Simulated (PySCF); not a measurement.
**P2 (SMILES P#P) at M06-2X/STO-6G**

What is the vertical ionisation energy of P2 at M06-2X/STO-6G? The job is set up through a Python script.

Program for the calculation: PySCF 2.14.0.

21 further runs of the same task are left out: 10 that didn't finish, 11 set aside as unsound or not needed.

**Measured values to compare with.**

From NIST CCCBDB, for the gas: vertical ionisation energy 10.62 eV.

How close the calculation comes is told below.

## (1) The molecule

The species is P2 (2 atoms), meant as a singlet with charge 0. As SMILES, `P#P`. Geometry: the measured bond length.

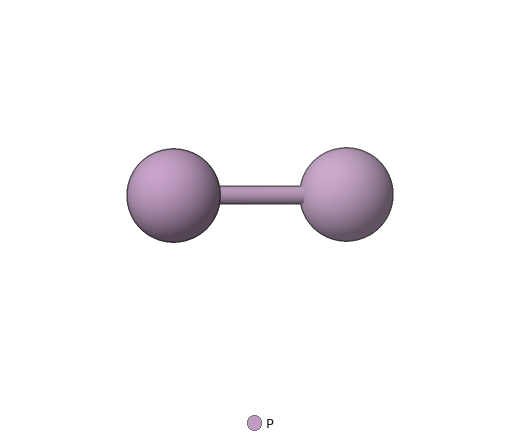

Viewed from a chosen angle; phosphorus pink.

## (2) The energy at M06-2X/STO-6G

Input file start.xyz:

```xyz
2

P      0.000000     0.000000     0.000000
P      0.000000     0.000000     1.893400
```

Input file run.py:

```python
# diphosphorus
from pyscf import gto, dft

system = gto.M(
    atom='start.xyz',
    spin=0,
    charge=0,
    basis='sto-6g',
    verbose=3,
    max_memory=1860,
)

mf = dft.RKS(system)
mf.xc = 'm06-2x'
mf.grids.level = 5
mf.conv_tol = 1e-10
mf.kernel()
if not mf.converged:
    mf = mf.newton().run(mf.mo_coeff, mf.mo_occ)

e_tot = mf.e_tot
print('Final energy', e_tot)
```

Run with:

```sh
$ OMP_NUM_THREADS=1 python run.py
```

Output:

```text
converged SCF energy = -680.127119975565
Final energy -680.1271199755647
```

Run time: 1.9 s. Hardware: 1 thread of Arm Neoverse V1, shared host; peak memory 0.17 GiB.

## (3) The doublet cation at the same level

Input file run.py:

```python
from pyscf import gto, dft

mol = gto.M(
    atom=[
    ('P', (0.000000, 0.000000, 0.000000)),
    ('P', (0.000000, 0.000000, 1.893400)),
],
    max_memory=1860,
    basis='sto-6g',
    spin=1,
    verbose=3,
    charge=1,
)

mf = dft.UKS(mol, xc='m06-2x')
mf.conv_tol = 1e-10
mf.grids.level = 5
mf.kernel()
if not mf.converged:
    mf = mf.newton().run(mf.mo_coeff, mf.mo_occ)

e_final = mf.e_tot
print('E(%s) = %.9f' % ('M06-2X', e_final))
```

Run with:

```sh
$ OMP_NUM_THREADS=1 python run.py
```

Output:

```text
WARN: HOMO -0.245306553179708 >= LUMO -0.245306553179707

converged SCF energy = -679.857325351386  <S^2> = 0.7500418  2S+1 = 2.0000418
E(M06-2X) = -679.857325351
```

Run time: 2.7 s. Hardware: 1 thread of Arm Neoverse V1, shared host; peak memory 0.19 GiB.

## (4) Outcome

At M06-2X/STO-6G:

```
                                          quantity          value
                          singlet P2: total energy  -680.12712 Eh
                         singlet P2: dipole moment         0.00 D
                           singlet P2: HOMO energy       -4.91 eV
                           singlet P2: LUMO energy        3.47 eV
                         singlet P2: HOMO–LUMO gap        8.38 eV
                      doublet cation: total energy  -679.85733 Eh
doublet cation: HOMO energy (highest over α and β)      -14.04 eV
 doublet cation: LUMO energy (lowest over α and β)       -9.63 eV
                              doublet cation: ⟨S²⟩          0.750
vertical ionisation energy (to the doublet cation)       7.341 eV
```

In words: The vertical ionisation energy comes to 7.34 eV (169 kcal/mol). −ε(HOMO) before ionisation, 4.91 eV, is 2.43 eV below this ionisation energy. The measured vertical value is 10.62 eV (NIST CCCBDB): this level is 3.28 eV (31 %) too low. In a minimal basis such a difference can be off by several eV, whatever the method.
